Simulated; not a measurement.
# BN: single-point calculation

System: BN (4 atoms in the cell).
Method: DFT r2SCAN, scalar-relativistic, plane waves, PAW, no spin polarisation.

The structure derives from a Materials Project entry. It belongs to a series of runs on one base structure; here: all atoms moved at random (sigma 0.06 A a component), cell strained at random (sigma 0.05). Figures and captions count atoms from 1; the log counts them from 0 in places.

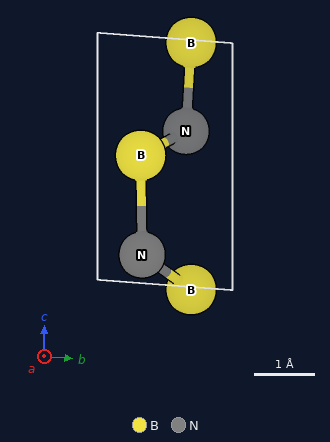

**Figure 1.** The structure as given in the input (ball-and-stick view of the cell of the calculation, set on other vectors, along the a axis). Near neighbours in the crystal (not all of them lie inside the picture): B has 4 N at 1.41 to 1.67 Å; N has 4 B at 1.41 to 1.67 Å.

Key numbers

| quantity | value |
| --- | --- |
| outcome | converged |
| space group (tolerance 0.01 Å) | P1 (1) |
| electrons treated | 16 |
| free energy | −1086.8306 eV |
| Fermi energy | 14.898 eV |
| gap on the k-point mesh | 4.03 eV |
| pressure | 22.88 GPa |
| largest force (length of the vector) | 4.123 eV/Å |
| hardware | 1 thread of Arm Neoverse V2, 24 GiB of memory available, shared host |
| wall time | 36 s |
| peak memory | 0.48 GiB |

The input
```yaml
crystal:
  lattice:
    - [2.6771810532, 0.0420128147, -0.0913221415]
    - [-1.3022063617, 2.029676238, 0.0108371301]
    - [-0.1510476945, -0.0665097471, 4.149882745]
  atoms:
    - { symbol: B, position: [0.6937969135, 0.3621782158, 0.9895083422] }
    - { symbol: B, position: [0.319944464, 0.6696821562, 0.5167444431] }
    - { symbol: "N", position: [0.6551952409, 0.3242350646, 0.6289694023] }
    - { symbol: "N", position: [0.3310633816, 0.6439045634, 0.1147778124] }
basis:
  ecutwfc: 500
kpoints:
  mp_grid: { grid: [12, 12, 6] }
hamiltonian:
  xc: r2scan
scf:
  occupations: { method: gaussian, width: 0.05 }
output:
  forces: true
  stress: true
  eigenvalues: true
  write_density: true
  write_potential: true
  elf: true
  volumetric_format: npy
```

Run as:
```bash
dft run input.yaml --threads 1 --pin off --max-ram 2560MiB --backend cpu --events-out ev --progress --plain --runs-dir out
```

What the program printed
```
Engine: dft, aarch64-unknown-linux-gnu
Pseudopotentials: kind: paw
Pseudopotential: B, paw, valence charge 3, recommended cutoff 500 eV (meta_gga), B.paw
Pseudopotential: N, paw, valence charge 5, recommended cutoff 500 eV (meta_gga), N.paw
Functional definition: r2SCAN
  parameter k0 = 0.174
  parameter k1 = 0.065
  parameter a1 = 4.9479
  exchange = r2scan_x(k0 = k0, k1 = k1, a1 = a1)
  correlation = r2scan_c
Crystal: 4 atoms, lattice volume = 22.743 Å³
Basis set: ecut = 500 eV, 585 PW (Γ), exchange–correlation on 80×72×128 points (64 copies of the dense FFT grid, shifted against one another)
Bands: 12, of which v1, the nominal top of the filled ones, is band 8 counted from 1 (7 counted from 0)
Symmetry: 1 space group operations
Space group: P1 (ITA 1), of the structure as read, at distance tolerance 2.8e-5 Å
k-points: 436 of 864 (time reversal used)
Non-local potential: B, projectors of the file, l = 0: 2, l = 1: 2, l = 2: 1
Non-local potential: N, projectors of the file, l = 0: 2, l = 1: 2, l = 2: 1
PAW form: soft (Blöchl's): semilocal exchange-correlation on the pseudo side does not see the compensation charge
PAW frozen core: B, regenerated for the run's functional (the file was generated under x = pbe(κ = 0.804, μ = 0.2195149727645171), c = pbe(β = 0.06672455060314922))
PAW frozen core: N, regenerated for the run's functional (the file was generated under x = pbe(κ = 0.804, μ = 0.2195149727645171), c = pbe(β = 0.06672455060314922))
PAW one-centre angular grid: B, 302 points (default); XC on 160 Gauss nodes
PAW one-centre angular grid: N, 302 points (default); XC on 160 Gauss nodes
Initial density: superposition of atomic densities (neutral atoms: chi_scale 0, normalization atom), corrected by the library's trained network
Initial wavefunctions: pseudopotential atomic-orbital guess
Functional: x = r2scan, c = r2scan; τ floored in thin density (d = 2e-4 eV/Å³)
SCF iter   1: F=—  HF=-1086.633133 eV  |F-HF|=—  |Δ(HF+E_count)|=         —  Δρ=1.17e-2  dr2=2.29e-2  dr2_τ=7.38e-1  ethr=1.77e-3  ⟨swp⟩=6.6  Hψ=32988  notcnv=0
preconditioner: auto → none  [insulator: Δε(μ)=4.027 eV  Ē_g=18.786 eV  σ=0.050 eV  W_gap=1.00  n_scr=2 (ndim 8)  ℏωp=31.1 eV  f_vac=0.000  D(μ)=0.00/eV (n_scr^D=0)  ε∞_Penn≈3.7]
SCF iter   2: F=—  HF=-1086.830038 eV  |F-HF|=—  |Δ(HF+E_count)|=   1.97e-1  Δρ=7.10e-3  dr2=4.48e-3  dr2_τ=4.33e-4  ethr=1.43e-4  ⟨swp⟩=2.4  Hψ=14157  notcnv=0
SCF iter   3: F=—  HF=-1086.830728 eV  |F-HF|=—  |Δ(HF+E_count)|=   6.90e-4  Δρ=2.10e-3  dr2=6.03e-4  dr2_τ=1.30e-4  ethr=2.80e-5  ⟨swp⟩=2.6  Hψ=9771  notcnv=0
SCF iter   4: F=—  HF=-1086.830640 eV  |F-HF|=—  |Δ(HF+E_count)|=   8.82e-5  Δρ=5.54e-4  dr2=5.90e-5  dr2_τ=1.82e-5  ethr=3.77e-6  ⟨swp⟩=2.2  Hψ=8189  notcnv=0
SCF iter   5: F=—  HF=-1086.830627 eV  |F-HF|=—  |Δ(HF+E_count)|=   1.26e-5  Δρ=1.19e-4  dr2=2.27e-6  dr2_τ=1.94e-7  ethr=3.69e-7  ⟨swp⟩=2.5  Hψ=8021  notcnv=0
SCF iter   6: F=—  HF=-1086.830628 eV  |F-HF|=—  |Δ(HF+E_count)|=   3.51e-7  Δρ=4.20e-5  dr2=2.27e-7  dr2_τ=2.61e-8  ethr=1.42e-8  ⟨swp⟩=2.1  Hψ=7630  notcnv=0
SCF iter   7: F=-1086.830628 eV  HF=-1086.830628 eV  |F-HF|=4.36e-9  |Δ(HF+E_count)|=   1.15e-7  Δρ=9.66e-6  dr2=5.77e-9  dr2_τ=7.62e-10  ethr=6.25e-10  ⟨swp⟩=9.0  Hψ=36828  notcnv=0
SCF 1 converged in 7 iterations: F = -1086.830628 eV  dr2 = 5.77e-9
  greatest PAW one-centre occupation: 0.808 electrons in one spin orbital (limit 2), on the N atom at site 2 (counted from 0), in its partial waves of l = 0
SCF converged after 7 iterations
Free energy (F): -1086.830628 eV
Harris-Foulkes:  -1086.830628 eV  (|F-HF|=4.36e-9)
Internal energy: -1086.830628 eV  (E = F + TS)
E sigma→0 (E₀):  -1086.830628 eV
Fermi energy:    14.898177 eV
--- Per-component energies (eV) ---
  E_band       = 51.357058
  E_kinetic    = 377.539458
  E_local      = -349.369836  (includes V_loc(G=0)·N_el)
  E_nonlocal   = 112.996238
  E_hartree    = 100.169272
  E_xc         = -185.799759
  E_vxc        = -257.244398  (∫ρ·V_xc dr)
  E_paw        = -419.554248  (= ΣΔE_a)
  E_vpaw       = -46.989100  (= ΣTr[D̂ρ^β])
  E_aug_tail   = 0.000038  (compensation charges beyond the density's cutoff)
  E_vtau       = 14.086189  (kinetic-family band-sum trace: ∫τ·v_τ [+ j·A + Jᵃ·Aᵃ] dr)
  E_ewald      = -722.715776
  E_core_change = -0.096013  (= ΣΔE_core)
  E_smearing   = -0.000000  (= −TS)
  E_closure    = -0.000000  (closes the sum)
  Σ components = -1086.830628   (vs F -1086.830628, Δ=0.00e0)
--- Forces (eV/Å), atoms counted from 1 ---
  atom   1  B     -0.55682271    -2.33164710     2.17242979
  atom   2  B      0.66230307    -2.36386363    -3.31279352
  atom   3  N     -0.05816104     2.76908271    -0.36036145
  atom   4  N     -0.04733088     1.92638935     1.50078020
  max |Σ_I F_I| component: 5.50e-5 eV/Å
--- Stress (GPa, compression-positive) ---
      -31.880905     -17.620186      28.324439
      -17.620174      75.525750      16.384795
       28.324451      16.384797      24.982951
  P = ⅓ Tr σ = 22.8759 GPa (228.759 kbar)
--- Band table (eV; the first three rows and the last of 436) ---
  k-point 0: bands = ["-10.2628", "-5.5759", "0.1963", "8.6740", "9.4199", "10.9849", "11.9520", "12.8846", "19.4096", "20.4673", "21.2483", "22.6704"]
  k-point 1: bands = ["-10.1000", "-6.1637", "1.1127", "8.7718", "9.4436", "10.7128", "11.1564", "12.7630", "19.4652", "20.5890", "21.5752", "22.7528"]
  k-point 2: bands = ["-9.6499", "-7.2536", "3.1792", "8.4705", "9.0747", "9.8120", "10.5458", "12.5224", "19.6057", "20.8860", "21.7770", "22.9866"]
  k-point 435: bands = ["-5.8727", "-4.3830", "0.4267", "1.4857", "6.8684", "7.8800", "8.8283", "9.1221", "18.5789", "19.7829", "22.0224", "23.5608"]
```

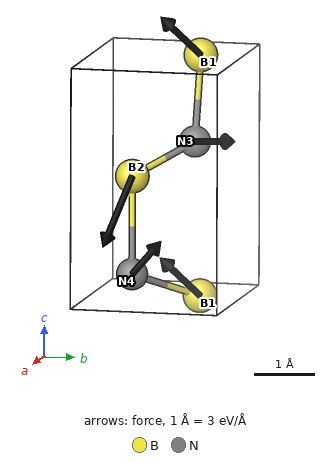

**Figure 2.** Forces on the atoms as black arrows (ball-and-stick view of the cell of the calculation, set on other vectors, seen slightly off an axis; atoms are numbered from 1 in the order of the input). The largest act on B2 (4.12 eV/Å); B1 (3.24 eV/Å); N3 (2.79 eV/Å); N4 (2.44 eV/Å). The geometry is not a stationary point of this energy.

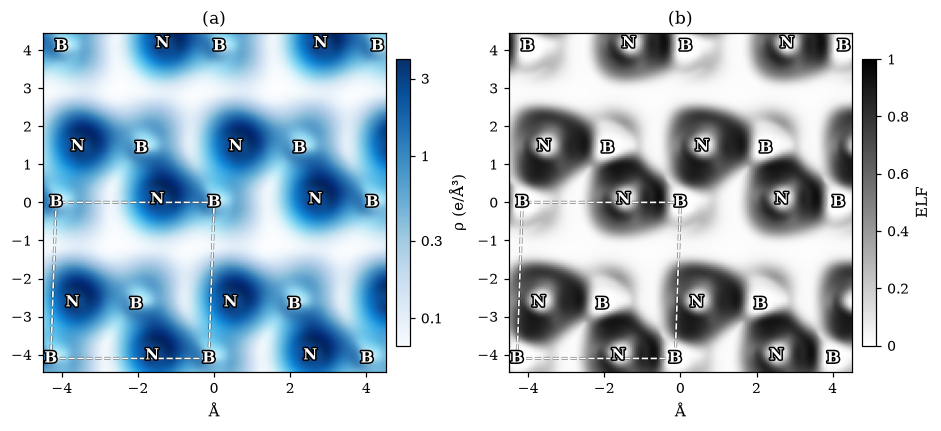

**Figure 3.** (a) valence charge density (pseudo); (b) ELF on the (110) plane of the conventional cell. B–N (1.49 Å): ρ is about 1.7 e/Å³ halfway; the ELF peaks at about 0.95 between the atoms (a shared but strongly polarised pair). Away from the nuclei the density in this plane falls to 0.07 e/Å³ at its lowest. The fields are those of the smooth PAW valence density.

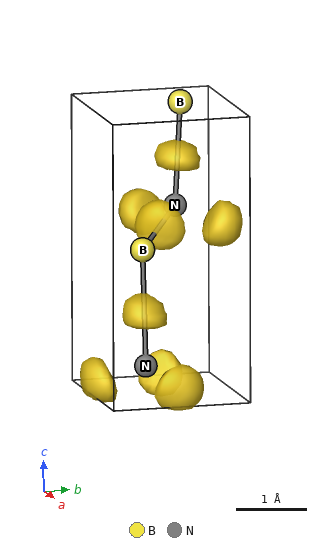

**Figure 4.** Isosurface of the electron localisation function at 0.85 (yellow), seen slightly off an axis. Only the valence region is drawn (cores and ρ < 0.01 e/Å³ removed). Sticks mark near contacts. The outline is the cell set on symmetry axes. The ELF exceeds this value in eight regions between bonded B–N atoms (shared pairs), counted in one cell of 4 atoms.
